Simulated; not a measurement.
**Run report: CH9NOSi, single-point calculation**

CH9NOSi, computed with RKS PBE0-D4/def2-TZVPP.

The geometry is a transition state. The reaction was set up to form Si1–O7 and C2–H6 and to break Si1–C2 and H6–O7 (atoms counted from 1 in the order of the input); sticks are drawn by distance alone. The geometry comes from this level: PBE0-D4/def2-TZVP.

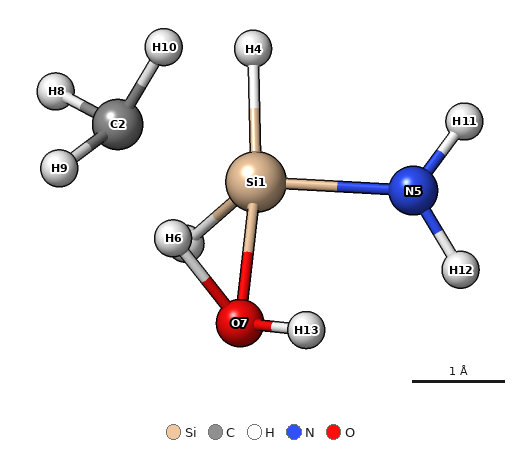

*The structure (ball-and-stick view, seen at a tilt; atoms are numbered from 1 in the order of the input).*

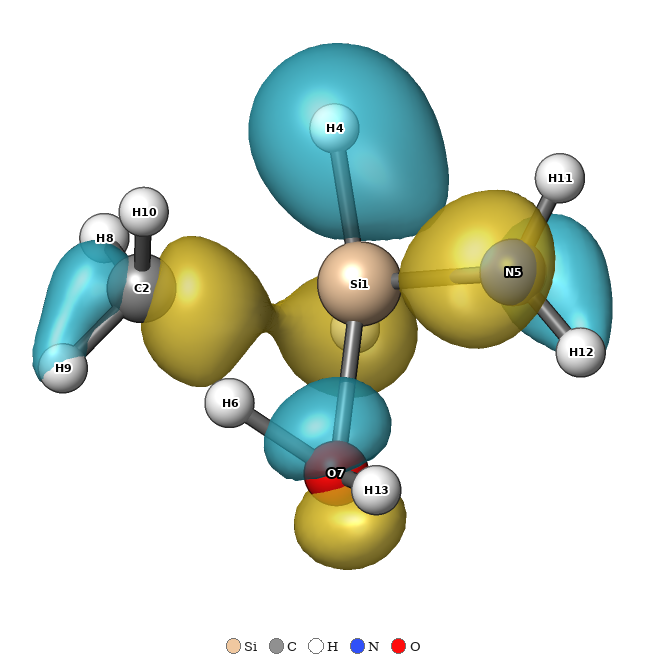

*One frontier orbital at ±0.15 Å⁻³ᐟ² (yellow and cyan are the two phases), seen at a tilt.*

The HOMO−1, at −7.56 eV. By Hirshfeld shares it lies mainly on N5 (20 %), Si1 (20 %), H4 (20 %), O7 (15 %) and C2 (10 %).

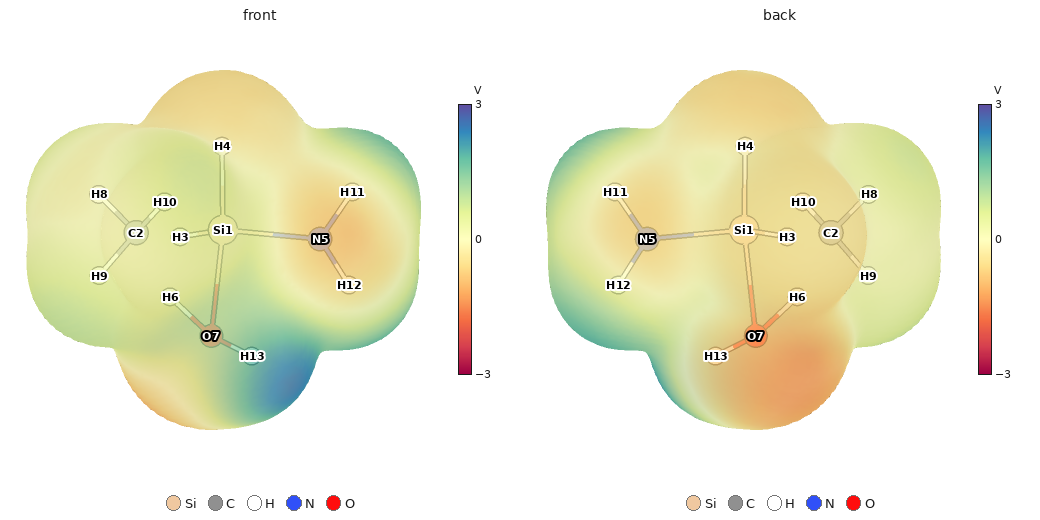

*The electrostatic potential painted on the density surface at 0.002 e/bohr³, seen at a tilt and from behind; the colour scale runs from red (negative) to blue (positive).*

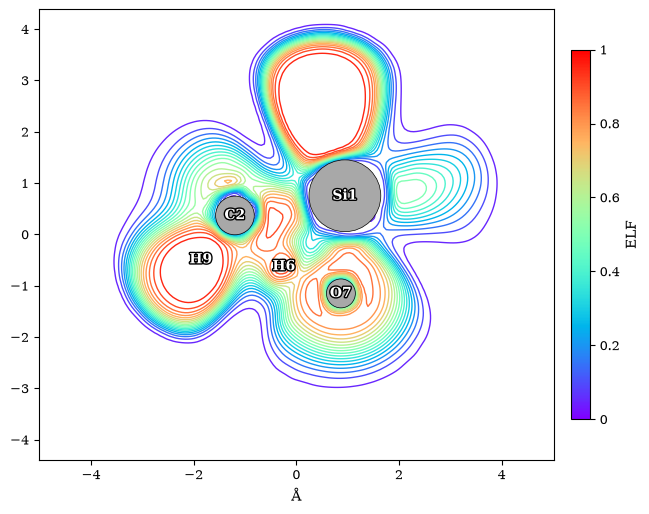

*ELF on the plane of atoms Si1, O7 and H6. Grey discs, where drawn, cover atomic cores.*

Atoms in the plane: Si, C, H and O. C2···Si1 (2.18 Å): the ELF peaks at about 0.90 between the atoms. Si–O (1.90 Å): the ELF peaks at about 0.90 between the atoms, which marks a polar covalent bond. C–H (1.10 Å): the ELF climbs to about 1 towards the hydrogen, as it does in any bond to H (a covalent bond by its length).

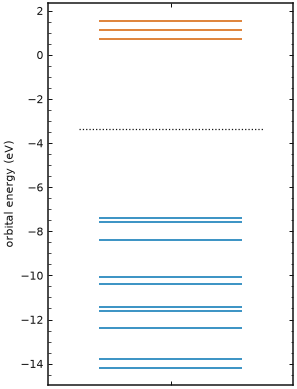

*Orbital energies near the frontier; the dotted line parts filled from empty levels, and levels within 0.02 eV of each other stand side by side.*

Highest filled −7.42 eV, lowest empty 0.72 eV, 8.14 eV apart.

The input that produced these results follows, with the program's output.

Input file
```yaml
crystal:
  periodic: [false, false, false]
  atoms:
    - {symbol: Si, position_ang: [-0.349732, 0.522353, 0.346400]}
    - {symbol: C, position_ang: [-0.033073, -1.631006, 0.360233]}
    - {symbol: H, position_ang: [-1.821624, 0.682091, 0.440040]}
    - {symbol: H, position_ang: [0.092575, 0.409543, 1.778412]}
    - {symbol: N, position_ang: [0.706646, 1.820902, -0.044817]}
    - {symbol: H, position_ang: [-0.265455, -0.899695, -0.786429]}
    - {symbol: O, position_ang: [-0.498930, 0.072592, -1.497701]}
    - {symbol: H, position_ang: [-0.756183, -1.790722, 1.161484]}
    - {symbol: H, position_ang: [-0.162536, -2.469765, -0.340929]}
    - {symbol: H, position_ang: [0.979510, -1.690346, 0.758022]}
    - {symbol: H, position_ang: [1.172819, 2.311218, 0.699818]}
    - {symbol: H, position_ang: [0.636329, 2.373276, -0.883208]}
    - {symbol: H, position_ang: [0.299653, 0.289659, -1.991323]}
basis:
  gaussian: {orbitals: def2-TZVPP}
hamiltonian: {xc: pbe0, dispersion: d4}
output: {orbitals: {seedname: orbitals}}
```

Launch command:
```bash
dft run in.yaml --threads 4 --pin off --events-out ev --progress --plain --max-ram 9574MiB
```

Log
```
Functional definition: PBE0
  name "PBE0"
  cite "Adamo & Barone, J. Chem. Phys. 110, 6158 (1999) doi:10.1063/1.478522"
  cite "Perdew, Burke & Ernzerhof, Phys. Rev. Lett. 77, 3865 (1996) doi:10.1103/PhysRevLett.77.3865"
  parent pbe
  parameter a = 0.25
  parameter kappa = 0.804
  parameter beta = 0.06672455060314922
  exchange = (1 - a)*pbe_x(kappa = kappa, mu = beta*pi^2/3) + a*exact_x
  correlation = pbe_c(beta = beta)
1308 factors; their error is unknown
mean field evaluation 1: about -12579.2951 eV, gradient 8.1e1 eV
mean field evaluation 2: about -12568.7546 eV, gradient 1.0e2 eV
mean field evaluation 4: about -12591.3408 eV, gradient 5.9e0 eV
mean field evaluation 8: about -12591.4360 eV, gradient 4.0e-1 eV
mean field evaluation 16: about -12591.4362 eV, gradient 3.1e-5 eV
mean field -12591.43620103 eV, -462.7267456060 hartree, gradient 3.1e-5 eV, S^2 0.000000; 0 other end points of the search recorded, 0 dependent functions left out
reference -12591.43623251 eV, -462.7267467627 hartree; 22, 22 occupied and 239, 239 virtual orbitals, 1308 factors
Total energy: -12591.62967017 eV, -462.7338554656 hartree
```

Results in brief

| quantity | value |
| --- | --- |
| outcome | converged |
| total energy | −12591.6297 eV |
| mean-field energy | −12591.4362 eV |
| dispersion energy | −0.1934 eV |
| SCF solution under orbital rotations | stable |
| HOMO | −7.42 eV |
| LUMO | 0.72 eV |
| hardware | 4 threads of Arm Neoverse V1, 23 GiB of memory available, shared host |
| wall time | 2.7 s (CPU time 10 s) |
| peak memory | 0.59 GiB |
